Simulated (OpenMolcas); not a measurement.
**Multiconfigurational calculation for Cu²⁺**

System: Cu²⁺, among 6 point charges of −2.2 e at 1.9 Å, octahedron (Oh), whose field is part of the energies.
Method: state-averaged SS-CASPT2, IPEA shift 0.25, imaginary shift 0.1 hartree, closed shells 3s 3p correlated, active space 9 electrons in the shell 3d, basis ANO-RCC-VDZP, DKH2 scalar Hamiltonian, spin-orbit coupling by RASSI with atomic mean-field integrals (OpenMolcas).

### Results in brief

```tsv
quantity	value
outcome	converged
energy of the lowest spin-free term	−1660.11541 hartree
energy of the lowest spin-orbit level	−1660.11618 hartree
CASPT2 correlation energy	−0.5299 hartree
largest spread among components of a term	0.8 cm⁻¹
lowest reference weight	0.931
hardware	1 thread of Arm Neoverse V1, 24 GiB of memory available, shared host
wall time	0.57 s
```

### Notes

Caveats: orbital doublet at a regular site, Jahn-Teller distortion not allowed for; point charges lack covalency, field too small at true ligand charges.

### The input
```
&GATEWAY
Coord
1

Cu 0.0 0.0 0.0
Basis=ANO-RCC-VDZP
Group=XYZ
NoMove
AngMom=0.0 0.0 0.0
AMFI
XField
3 Angstrom 0
1.900000 0.000000 0.000000 -2.200000
0.000000 1.900000 0.000000 -2.200000
0.000000 0.000000 1.900000 -2.200000
&SEWARD
&RASSCF
FileOrb=start.orb
Symmetry=1
Spin=2
nActEl=9 0 0
Inactive=3 6
Ras2=5 0
CIRoot=5 5 1
SDav=5
CIMx=300
Iter=120 100
PrWF=0.3
OrbListing=Nothing
MaxOrb=0
>>> COPY $Project.JobIph JOB001
&RASSI
NrOfJobIphs=1 5
1 2 3 4 5
IphNames
JOB001
EJob
SpinOrbit
DIPRint=1.0
SOCoupling=1000.0
Subsets=2
Property=9
'ANGMOM' 1 'ANGMOM' 2 'ANGMOM' 3 'MLTPL  1' 1 'MLTPL  1' 2 'MLTPL  1' 3
'AMFI' 1 'AMFI' 2 'AMFI' 3
SOProperty=3
'ANGMOM' 1 'ANGMOM' 2 'ANGMOM' 3
>>> COPY JOB001 $Project.JobIph
&CASPT2
Multistate=5 1 2 3 4 5
NoMult
Frozen=2 3
IPEA=0.25
Imaginary=0.1
MaxIter=60
WThr=0.0 0.3 0.05
PrWF=0.5
NoMix
```

The file start.orb holds starting orbitals from an earlier step. A driver script formed the levels outside the program, from RASSI's spin-orbit matrix and the CASPT2 energies (for multi-state variants, the effective Hamiltonian), averaged over the components of each term or state. The log and the time are those of the CASPT2 step.

Run as:
```bash
OMP_NUM_THREADS=1 MOLCAS_MEM=1689 MOLCAS_PROJECT=a pymolcas a.inp > a.log  # once for each step of the input, in one work folder
```

### Output (extracts)
```
--- CASPT2 ---
Orbital specifications:
      -----------------------

      Symmetry species                           1   2
                                                ag  au
      Frozen orbitals                            2   3
      Inactive orbitals                          1   3
      Active orbitals                            5   0
      Secondary orbitals                         7  13
      Deleted orbitals                           0   0
      Number of basis functions                 15  19
Type of calculation                        SS-CASPT2
      Fock operator                              state-specific
      IPEA shift                                 0.25
      Real shift                                 0.00
      Imaginary shift                            0.10
      The input orbitals will be transformed to quasi-canonical
Reference energy:       -1659.5854912499
      E2 (Non-variational):      -0.5297957927
      Shift correction:          -0.0001195756
      E2 (Variational):          -0.5299153683
      Total energy:           -1660.1154066182
      Residual norm:              0.0000003335
      Reference weight:           0.93075
      Contributions to the CASPT2 correlation energy
      Active & Virtual Only:         -0.3044018546
      One Inactive Excited:          -0.1757108206
      Two Inactive Excited:          -0.0496831176
Reference energy:       -1659.5854912499
      E2 (Non-variational):      -0.5297989062
      Shift correction:          -0.0001191388
      E2 (Variational):          -0.5299180449
      Total energy:           -1660.1154092949
      Residual norm:              0.0000000953
      Reference weight:           0.93075
      Contributions to the CASPT2 correlation energy
      Active & Virtual Only:         -0.3044041973
      One Inactive Excited:          -0.1757115003
      Two Inactive Excited:          -0.0496832086
::    CASPT2 Root  1     Total energy:  -1660.11540662
::    CASPT2 Root  2     Total energy:  -1660.11540929
::    CASPT2 Root  3     Total energy:  -1660.08914904
::    CASPT2 Root  4     Total energy:  -1660.08914552
::    CASPT2 Root  5     Total energy:  -1660.08914904
```

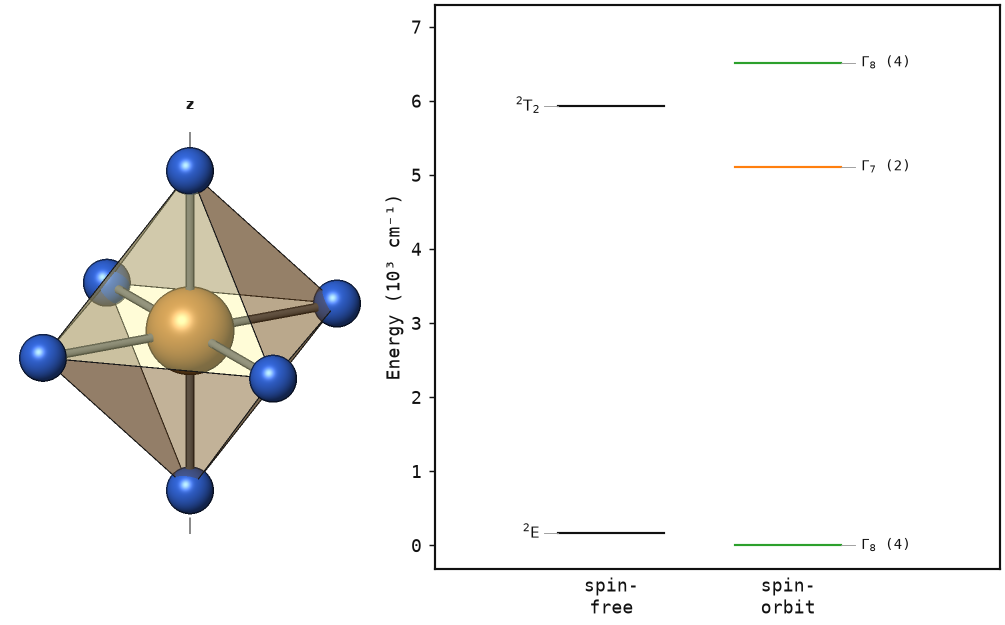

Cu²⁺ (3d⁹) among 6 point charges of −2.2 e at 1.9 Å, arranged as: octahedron (Oh), with its levels. Labels give the representation in O, Td, D4 or D3 as the site allows (double group for half-integer spin) where it could be assigned and, in brackets, the degeneracy; spin-free states, where drawn, share the zero of the spin-orbit levels. The ground level is Γ₈, 4-fold degenerate, 100 % from states of spin multiplicity 2. The next level lies at 5,110 cm⁻¹ (Γ₇). The lowest spin-free state is ²E, from the free-ion D term; of the same spin there follows at 5,760 cm⁻¹ (²T₂) above it. A ligand-field fit to the spin-free states gives |10Dq| = 5,760 cm⁻¹.
